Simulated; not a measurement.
Run report: LuCd3, single-point calculation

The run: single-point calculation of LuCd3 (8 atoms in the cell). Method and program: DFT PBEsol, scalar-relativistic, plane waves, PAW, no spin polarisation.

The structure derives from an entry of the Crystallography Open Database. Figures and captions count atoms from 1; the log counts them from 0 in places.

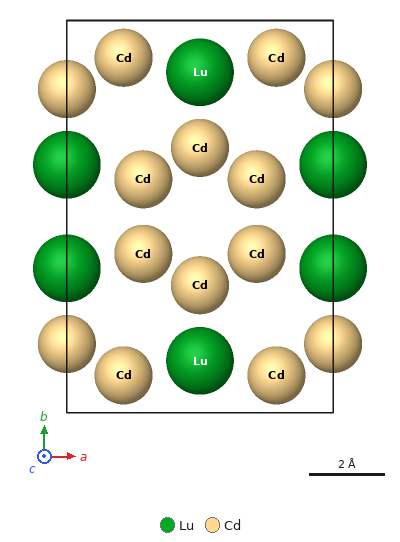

*The structure as given in the input (spheres-only view of the cell 2 times as large as that of the calculation, set on its symmetry axes, along the c axis). An atom can appear more than once, as a periodic image.*

## The input
```yaml
crystal:
  lattice:
    - [3.58186064, -5.27597036, 0.0]
    - [3.58186064, 5.27597036, 0.0]
    - [0.0, 0.0, 4.78685073]
  atoms:
    - { symbol: Lu, position: [0.6321, 0.3679, 0.25] }
    - { symbol: Lu, position: [0.3679, 0.6321, 0.75] }
    - { symbol: Cd, position: [0.1179, 0.3079, 0.25] }
    - { symbol: Cd, position: [0.8821, 0.6921, 0.75] }
    - { symbol: Cd, position: [0.3079, 0.1179, 0.75] }
    - { symbol: Cd, position: [0.6921, 0.8821, 0.25] }
    - { symbol: Cd, position: [0.1751, 0.8249, 0.25] }
    - { symbol: Cd, position: [0.8249, 0.1751, 0.75] }
basis:
  ecutwfc: 420
kpoints:
  mp_grid: { grid: [4, 4, 4] }
hamiltonian:
  xc: pbesol
scf:
  occupations: { method: gaussian, width: 0.1 }
output:
  forces: true
  stress: true
  eigenvalues: true
```

Launched with:
```bash
dft run input.yaml --threads 8 --pin off --max-ram 14336MiB --backend cpu --events-out ev --progress --plain --runs-dir out
```

## Log
```
Engine: dft, x86_64-unknown-linux-gnu
Pseudopotentials: kind: paw
Pseudopotential: Lu, paw, valence charge 25, recommended cutoff 420 eV (normal), Lu.paw
Pseudopotential: Cd, paw, valence charge 20, recommended cutoff 420 eV (normal), Cd.paw
Functional definition: PBEsol
  exchange = pbesol_x
  correlation = pbesol_c
Crystal: 8 atoms, lattice volume = 180.922 Å³
Basis set: ecut = 420 eV, 3561 PW (Γ), exchange–correlation on 90×90×64 points (8 copies of the dense FFT grid, shifted against one another)
Bands: 102, of which v1, the nominal top of the filled ones, is band 85 counted from 1 (84 counted from 0)
Symmetry: 8 space group operations
Space group: Cmcm (ITA 63), of the structure as read, at distance tolerance 5.7e-5 Å
k-points: 21 of 64
Non-local potential: Lu, projectors of the file, l = 0: 3, l = 1: 2, l = 2: 2, l = 3: 3
Non-local potential: Cd, projectors of the file, l = 0: 3, l = 1: 2, l = 2: 2, l = 3: 1
PAW form: soft (Blöchl's): semilocal exchange-correlation on the pseudo side does not see the compensation charge
PAW frozen core: Lu, regenerated for the run's functional, and the local potential with it (the file was generated under x = pbe(κ = 0.804, μ = 0.2195149727645171), c = pbe(β = 0.06672455060314922))
PAW frozen core: Cd, regenerated for the run's functional, and the local potential with it (the file was generated under x = pbe(κ = 0.804, μ = 0.2195149727645171), c = pbe(β = 0.06672455060314922))
PAW one-centre angular grid: Lu, 590 points (default); XC on 64 Gauss nodes
PAW one-centre angular grid: Cd, 590 points (default); XC on 64 Gauss nodes
Initial density: superposition of atomic densities (neutral atoms: chi_scale 0, normalization atom), corrected by the library's trained network
Initial wavefunctions: pseudopotential atomic-orbital guess
Functional: x = pbesol(κ = 0.804, μ = 0.12345679012345678), c = pbesol(β = 0.046)
SCF iter   1: F=—  HF=-78329.337591 eV  |F-HF|=—  |Δ(HF+E_count)|=         —  Δρ=5.24e-3  dr2=4.04e-2  ethr=1.77e-3  ⟨swp⟩=5.4  Hψ=9217  notcnv=0  defer=16
preconditioner: auto → Resta (q_TF=auto, 2.700 Å⁻¹)  ε∞=6.8  [insulator: Δε(μ)=0.133 eV  Ē_g=12.494 eV  σ=0.100 eV  W_gap=0.55  n_scr=58 (ndim 8)  ℏωp=30.0 eV  f_vac=0.000  D(μ)=1.27/eV (n_scr^D=4)  ε∞_Penn≈6.8]
SCF iter   2: F=—  HF=-78329.323383 eV  |F-HF|=—  |Δ(HF+E_count)|=   1.42e-2  Δρ=1.57e-3  dr2=4.15e-3  ethr=2.37e-5  ⟨swp⟩=2.3  Hψ=4357  notcnv=0  defer=34
SCF iter   3: F=—  HF=-78329.322774 eV  |F-HF|=—  |Δ(HF+E_count)|=   6.09e-4  Δρ=6.69e-4  dr2=6.68e-4  ethr=2.44e-6  ⟨swp⟩=2.0  Hψ=3460  notcnv=0  defer=5
automatic band count: iteration 3 solves 99 bands in place of 102: the levels show a gap, and the empty bands left out lie too high to hold charge; the band table lists the bands solved (type scf.n_extra_bands for more)
SCF iter   4: F=—  HF=-78329.322679 eV  |F-HF|=—  |Δ(HF+E_count)|=   9.50e-5  Δρ=4.10e-4  dr2=2.09e-4  ethr=3.93e-7  ⟨swp⟩=3.0  Hψ=4633  notcnv=0  defer=5
SCF iter   5: F=—  HF=-78329.322560 eV  |F-HF|=—  |Δ(HF+E_count)|=   1.19e-4  Δρ=1.06e-4  dr2=2.06e-5  ethr=1.23e-7  ⟨swp⟩=3.0  Hψ=3787  notcnv=0  defer=5
SCF iter   6: F=—  HF=-78329.322598 eV  |F-HF|=—  |Δ(HF+E_count)|=   3.89e-5  Δρ=5.02e-5  dr2=3.31e-6  ethr=1.21e-8  ⟨swp⟩=2.0  Hψ=3632  notcnv=0  defer=5
SCF iter   7: F=-78329.322598 eV  HF=-78329.322598 eV  |F-HF|=1.04e-8  |Δ(HF+E_count)|=   8.72e-7  Δρ=5.11e-6  dr2=4.22e-8  ethr=5.88e-11  ⟨swp⟩=11.6  Hψ=15070  notcnv=0
SCF 1 converged in 7 iterations: F = -78329.322598 eV  dr2 = 4.22e-8
  greatest PAW one-centre occupation: 1.000 electrons in one spin orbital (limit 2), on the Cd atom at site 5 (counted from 0), in its partial waves of l = 0
```

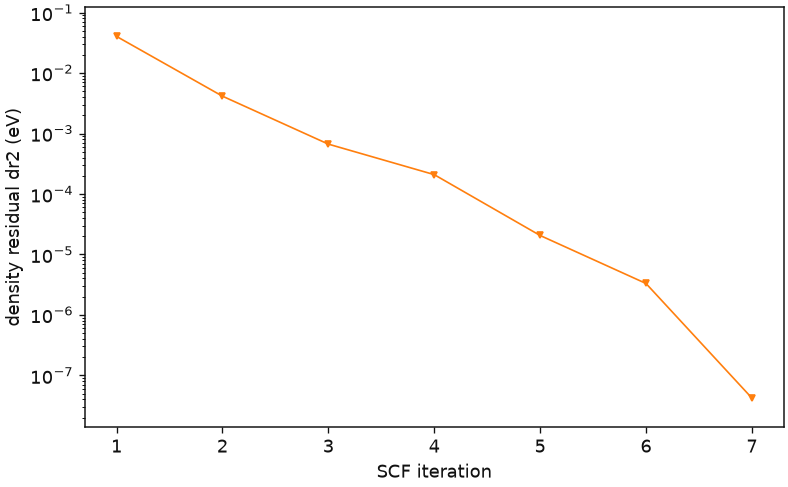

*Convergence of the self-consistent field: density residual dr2 against the SCF iteration.*

The residual falls at every step.

```
SCF converged after 7 iterations
Free energy (F): -78329.322598 eV
Harris-Foulkes:  -78329.322598 eV  (|F-HF|=1.04e-8)
Internal energy: -78329.316153 eV  (E = F + TS)
E sigma→0 (E₀):  -78329.319375 eV
Entropy (-TS):   -0.006445 eV (-0.806 meV/atom)
Fermi energy:    14.738731 eV
--- Per-component energies (eV) ---
  E_band       = -2298.595048
  E_kinetic    = 3863.743196
  E_local      = -30503.092290  (includes V_loc(G=0)·N_el)
  E_nonlocal   = 1370.959724
  E_hartree    = 13666.889263
  E_xc         = -1489.497841
  E_vxc        = -1846.335729  (∫ρ·V_xc dr)
  E_paw        = -38580.689713  (= ΣΔE_a)
  E_vpaw       = -2517.625037  (= ΣTr[D̂ρ^β])
  E_aug_tail   = 0.000143  (compensation charges beyond the density's cutoff)
  E_ewald      = -26662.064729
  E_core_change = 4.436093  (= ΣΔE_core)
  E_smearing   = -0.006445  (= −TS)
  E_closure    = -0.000000  (closes the sum)
  Σ components = -78329.322598   (vs F -78329.322598, Δ=0.00e0)
--- Forces (eV/Å), atoms counted from 1 ---
  atom   1  Lu     0.00000000     0.14255418     0.00000000
  atom   2  Lu     0.00000000    -0.14255418     0.00000000
  atom   3  Cd     0.10634859     0.00140633     0.00000000
  atom   4  Cd    -0.10634859    -0.00140633     0.00000000
  atom   5  Cd     0.10634859    -0.00140633     0.00000000
  atom   6  Cd    -0.10634859     0.00140633     0.00000000
  atom   7  Cd     0.00000000    -0.10161887     0.00000000
  atom   8  Cd     0.00000000     0.10161887     0.00000000
  max |Σ_I F_I| component: 2.78e-17 eV/Å
--- Stress (GPa, compression-positive) ---
       -2.506441       0.000000       0.000000
        0.000000      -2.205505       0.000000
        0.000000       0.000000      -3.199124
  P = ⅓ Tr σ = -2.6370 GPa (-26.370 kbar)
--- Band table (eV; the first three rows and the last of 21) ---
  k-point 0: bands = ["-87.9487", "-87.9486", "-87.8869", "-87.8863", "-87.8860", "-87.8853", "-49.0394", "-49.0382", "-49.0377", "-49.0363", "-48.9996", "-48.9993", "-48.9724", "-48.9686", "-48.9663", "-48.9646", "-48.9617", "-48.9601", "-48.9590", "-48.9556", "-48.9497", "-48.9437", "-48.9413", "-48.9373", "-41.8996", "-41.8956", "-12.6112", "-12.5894", "-12.5785", "-12.5683", "-12.5584", "-12.4915", "5.3986", "5.4237", "5.4794", "5.4849", "5.5135", "5.6253", "5.6342", "5.6784", "5.7434", "5.7499", "5.8143", "5.8339", "5.9742", "6.1183", "6.1441", "6.1751", "6.2042", "6.2509", "6.2985", "6.3013", "6.3103", "6.3245", "6.4055", "6.4980", "6.5004", "6.5023", "6.5252", "6.5316", "6.5730", "6.6964", "6.8464", "9.3259", "9.3281", "9.3331", "9.3383", "9.3384", "9.3406", "9.3453", "9.3454", "9.3562", "9.3568", "9.3575", "9.3585", "9.3608", "9.3617", "11.1651", "11.3675", "11.5591", "11.8375", "12.2111", "13.1726", "13.7868", "15.4592", "15.6281", "15.8034", "16.4000", "16.6205", "16.7012", "17.4475", "17.5721", "17.9899", "18.1267", "18.7409", "19.1565", "19.6937", "19.9401", "20.0651"]
  k-point 1: bands = ["-87.9486", "-87.9486", "-87.8868", "-87.8861", "-87.8861", "-87.8855", "-49.0394", "-49.0389", "-49.0361", "-49.0358", "-49.0018", "-49.0010", "-48.9698", "-48.9684", "-48.9668", "-48.9644", "-48.9626", "-48.9613", "-48.9583", "-48.9560", "-48.9477", "-48.9432", "-48.9409", "-48.9383", "-41.8990", "-41.8961", "-12.6134", "-12.5903", "-12.5874", "-12.5797", "-12.5363", "-12.4962", "5.3313", "5.4923", "5.5190", "5.5316", "5.5387", "5.5446", "5.6859", "5.7414", "5.7552", "5.7864", "5.8550", "5.8555", "5.8899", "5.8969", "6.1866", "6.1945", "6.2045", "6.2383", "6.2946", "6.3420", "6.3446", "6.3487", "6.3865", "6.4163", "6.4711", "6.5179", "6.5962", "6.6864", "6.7128", "6.7718", "6.9549", "9.3293", "9.3317", "9.3343", "9.3352", "9.3364", "9.3413", "9.3432", "9.3517", "9.3535", "9.3566", "9.3588", "9.3615", "9.3618", "9.3623", "10.8185", "11.4781", "11.7295", "11.9111", "12.4610", "13.3084", "13.3918", "14.4701", "14.7596", "14.9039", "15.0489", "17.1011", "17.3253", "17.5863", "17.9386", "17.9983", "18.0502", "18.6429", "19.0431", "19.6398", "19.7930", "20.1529"]
  k-point 2: bands = ["-87.9486", "-87.9486", "-87.8865", "-87.8865", "-87.8858", "-87.8858", "-49.0393", "-49.0393", "-49.0351", "-49.0351", "-49.0032", "-49.0032", "-48.9691", "-48.9691", "-48.9639", "-48.9639", "-48.9638", "-48.9638", "-48.9568", "-48.9568", "-48.9444", "-48.9444", "-48.9400", "-48.9400", "-41.8975", "-41.8975", "-12.6094", "-12.6094", "-12.5832", "-12.5832", "-12.5120", "-12.5120", "5.4309", "5.4309", "5.5442", "5.5442", "5.5764", "5.5764", "5.6929", "5.6929", "5.7219", "5.7219", "5.7915", "5.7915", "6.0884", "6.0884", "6.1161", "6.1161", "6.1596", "6.1596", "6.2358", "6.2358", "6.3435", "6.3435", "6.4418", "6.4418", "6.5777", "6.5777", "6.6609", "6.6609", "6.6974", "6.6974", "8.4788", "8.4788", "9.3367", "9.3367", "9.3388", "9.3388", "9.3391", "9.3391", "9.3445", "9.3445", "9.3590", "9.3590", "9.3608", "9.3608", "9.3637", "9.3637", "12.2567", "12.2567", "12.7827", "12.7827", "13.5643", "13.5643", "13.7761", "13.7761", "14.0607", "14.0607", "16.3523", "16.3523", "17.6559", "17.6559", "17.8515", "17.8515", "18.7222", "18.7222", "19.8873", "19.8873", "20.2043"]
  k-point 20: bands = ["-87.9486", "-87.9486", "-87.8865", "-87.8865", "-87.8858", "-87.8858", "-49.0384", "-49.0384", "-49.0351", "-49.0351", "-49.0022", "-49.0022", "-48.9702", "-48.9702", "-48.9655", "-48.9655", "-48.9636", "-48.9636", "-48.9560", "-48.9560", "-48.9444", "-48.9444", "-48.9400", "-48.9400", "-41.8975", "-41.8975", "-12.6118", "-12.6118", "-12.5841", "-12.5841", "-12.5117", "-12.5117", "5.4971", "5.4971", "5.6564", "5.6564", "5.6788", "5.6788", "5.7010", "5.7010", "5.9211", "5.9211", "5.9277", "5.9277", "6.0444", "6.0444", "6.1202", "6.1202", "6.1384", "6.1384", "6.2424", "6.2424", "6.2798", "6.2798", "6.3314", "6.3314", "6.4292", "6.4292", "6.4378", "6.4378", "6.6870", "6.6870", "9.3179", "9.3179", "9.3385", "9.3385", "9.3393", "9.3393", "9.3492", "9.3492", "9.3604", "9.3604", "9.3633", "9.3633", "9.3637", "9.3637", "9.7781", "9.7781", "10.2013", "10.2013", "11.4799", "11.4799", "12.4598", "12.4598", "15.5219", "15.5219", "16.1958", "16.1958", "16.9210", "16.9210", "17.1111", "17.1111", "18.0365", "18.0365", "19.1599", "19.1599", "19.3834", "19.3834", "21.7679"]
```

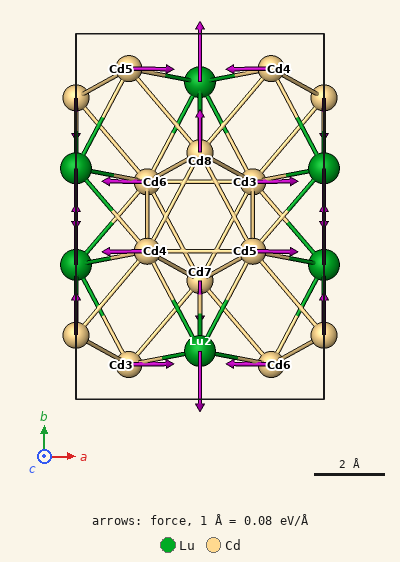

*Forces on the atoms as pink arrows (ball-and-stick view of the cell 2 times as large as that of the calculation, set on its symmetry axes, along the c axis; atoms are numbered from 1 in the order of the input).*

The largest act on Lu1, Lu2 (0.14 eV/Å); Cd3, Cd4, Cd5, Cd6 (0.11 eV/Å); Cd7, Cd8 (0.10 eV/Å). The geometry is not a stationary point of this energy.

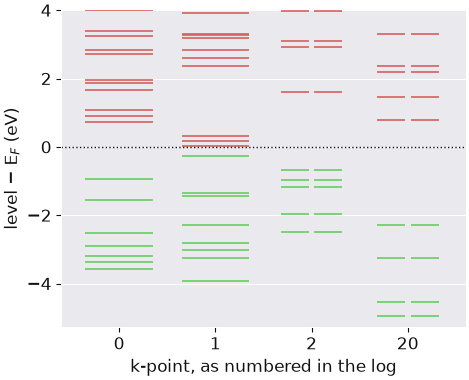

*Kohn–Sham levels near the Fermi level (dotted) at the few k-points that the log prints; levels within 0.02 eV of each other stand side by side.*

The system is metallic on the full mesh.

## Results in brief

```json
{"quantity": "outcome", "value": "converged"}
{"quantity": "space group (tolerance 0.01 Å)", "value": "Cmcm (63)"}
{"quantity": "electrons treated", "value": "170"}
{"quantity": "free energy", "value": "−78329.3226 eV"}
{"quantity": "Fermi energy", "value": "14.739 eV"}
{"quantity": "gap on the k-point mesh", "value": "none (metallic)"}
{"quantity": "pressure", "value": "−2.64 GPa"}
{"quantity": "largest force (length of the vector)", "value": "0.143 eV/Å"}
{"quantity": "hardware", "value": "8 threads of AMD EPYC (Zen 5), 32 GiB of memory available, shared host"}
{"quantity": "wall time", "value": "1.6 s (CPU time 11 s)"}
{"quantity": "peak memory", "value": "1.1 GiB"}
```
